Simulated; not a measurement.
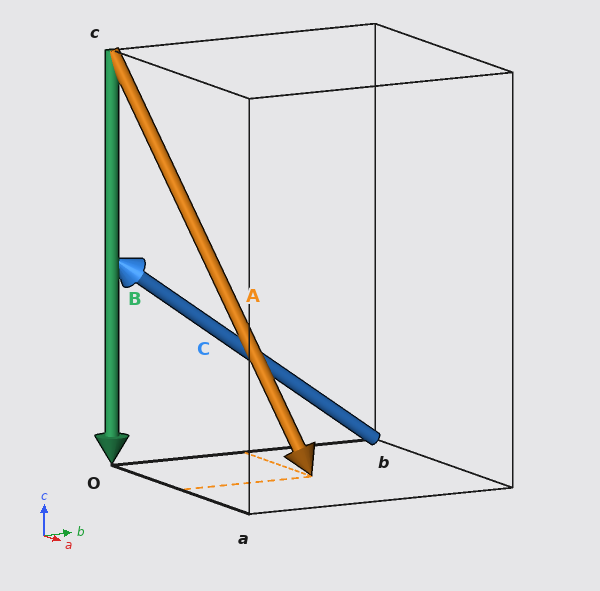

Each arrow starts at a corner of the unit cell and ends on its surface; where a tip isn't a corner, dashed lines run from it parallel to the axes. Crystal: Mn2SnO4, the input geometry of an electronic-structure calculation (not necessarily at equilibrium). All values are computed from the atomic coordinates in the standard setting (tolerance 0.002 Å).

a = 6.210 Å, b = 6.328 Å, c = 8.971 Å, α = 90.00°, β = 90.00°, γ = 90.00°.

### Which lattice directions are drawn?

Arrow A runs from (0, 0, 1) to (1/2, 1/2, 0), so [1 1 −2]; Arrow B runs from (0, 0, 1) to (0, 0, 0), so [0 0 −1]; Arrow C runs from (0, 1, 0) to (0, 0, 1/2), so [0 −2 1].

### How long is the vector ua + vb + wc in each case, and what angles do the directions make?

A 20.013 Å; B 8.971 Å; C 15.514 Å. A–B: 26.3°. A–C: 140.9°. B–C: 125.3°.

Cost: the PBE single point behind this (14 atoms in its input) took 3.2 min on 2 threads of Arm Neoverse V2, with a peak memory of 2.1 GiB. The host was shared, so the time is rough. The program was a development build.
